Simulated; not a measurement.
# Charge states of Ca_Ge in Ge₃N₄

Ca on a Ge site (Ca_Ge) in Ge₃N₄ (P6₃/m), in a supercell of 56 atoms. The energies are PBEsol results of an electronic-structure code. Formation energies are given with chemical potentials of the pure elements. For Ge that is the Ge-rich limit. Other conditions shift all charge states alike, by an amount that depends on the compounds of Ca too. The solid line is the lowest formation energy, dotted lines continue each charge state, and the slope is the charge.

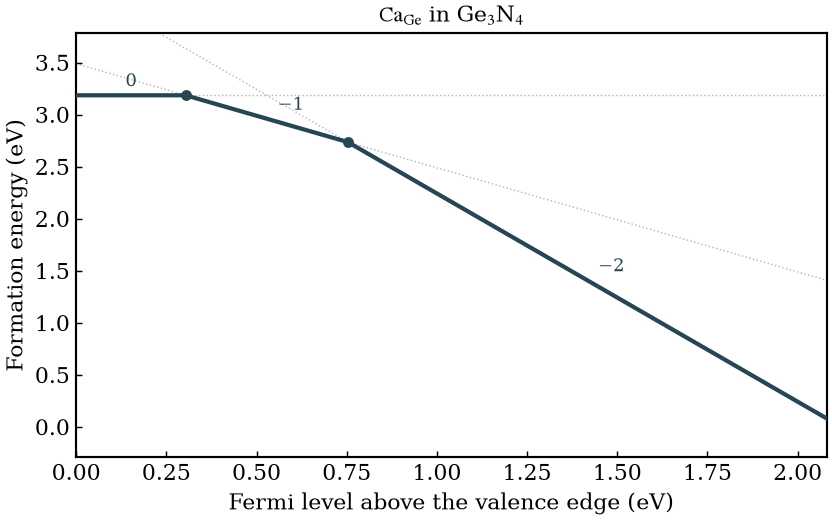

From the valence edge to the conduction edge the lowest charge state goes 0 → −1 → −2. The transition levels are ε(0/−1) = 0.30 eV and ε(−1/−2) = 0.75 eV above the valence edge.

| charge state | formation energy at the valence edge (eV) | at the conduction edge (eV) |
| --- | --- | --- |
| 0 | 3.19 | 3.19 |
| −1 | 3.49 | 1.41 |
| −2 | 4.24 | 0.08 |

Charge states from +1 to −2 were run. In charge state +1 carriers would sit in a band of the host, so it is left out. Charged states carry corrections for the periodic images and the potential's zero, of up to 0.96 eV. PBEsol gives a gap of 2.08 eV, probably less than the measured one, and it can misplace deep levels by several tenths of an eV. Ca is taken from the pure element. If one of its compounds is more stable under these conditions, the defect costs more, by the same amount in every charge state. Whether Ge₃N₄ takes this structure at room conditions isn't tested here.

Values given without a source come from calculations.

Wall times in the study that this comes from, which may hold more runs than are used here, all on 4 threads of Arm Neoverse V1, shared host:

| run | level | formula | atoms | charge | k-mesh | cutoff | runs | wall time |
| --- | --- | --- | --- | --- | --- | --- | --- | --- |
| relaxation of atoms | PBEsol | CaGe23N32 | 56 | -2 | 1×1×1 | 420 eV | 1 | 90 s |
| relaxation of atoms | PBEsol, spin-polarised | CaGe23N32 | 56 | -1 | 1×1×1 | 420 eV | 1 | 8.1 min |
| relaxation of atoms | PBEsol | CaGe23N32 | 56 | 0 | 1×1×1 | 420 eV | 1 | 2.2 min |
| relaxation of atoms | PBEsol, spin-polarised | CaGe23N32 | 56 | 0 | 1×1×1 | 420 eV | 1 | 3.6 min |
| relaxation of atoms | PBEsol, spin-polarised | CaGe23N32 | 56 | +1 | 1×1×1 | 420 eV | 2 | 5.9 to 7.2 min each |
| relaxation of atoms | PBEsol | Ge3N4 | 28 | 0 | 1×1×2 | 420 eV | 1 | 9.7 s |
| SCF and bands | PBEsol | Ge3N4 | 14 | 0 | 4×4×9 | 420 eV | 2 | 80 s each |
| SCF, from a saved state | PBEsol | CaGe23N32 | 56 | -2 | 2×2×2 | 420 eV | 1 | 78 s |
| SCF, from a saved state | PBEsol | CaGe23N32 | 56 | 0 | 2×2×2 | 420 eV | 5 | 92 s to 1.8 min each |
| SCF and fields at the nuclei, from a saved state | PBEsol, spin-polarised | CaGe23N32 | 56 | -1 | 2×2×2 | 420 eV | 1 | 2.9 min |
| SCF and fields at the nuclei, from a saved state | PBEsol, spin-polarised | CaGe23N32 | 56 | 0 | 2×2×2 | 420 eV | 1 | 3.7 min |
| SCF and fields at the nuclei, from a saved state | PBEsol, spin-polarised | CaGe23N32 | 56 | +1 | 2×2×2 | 420 eV | 2 | 2.9 to 3.3 min each |
| SCF | PBEsol | Ge3N4 | 28 | 0 | 2×2×4 | 420 eV | 1 | 18 s |
| place-levels (post-processing) | PBEsol | CaGe23N32 | 56 | 0 | – | – | 1 | 0.67 s |

Each time is that of one step. Some steps read the files of earlier runs, which need not all be listed here.
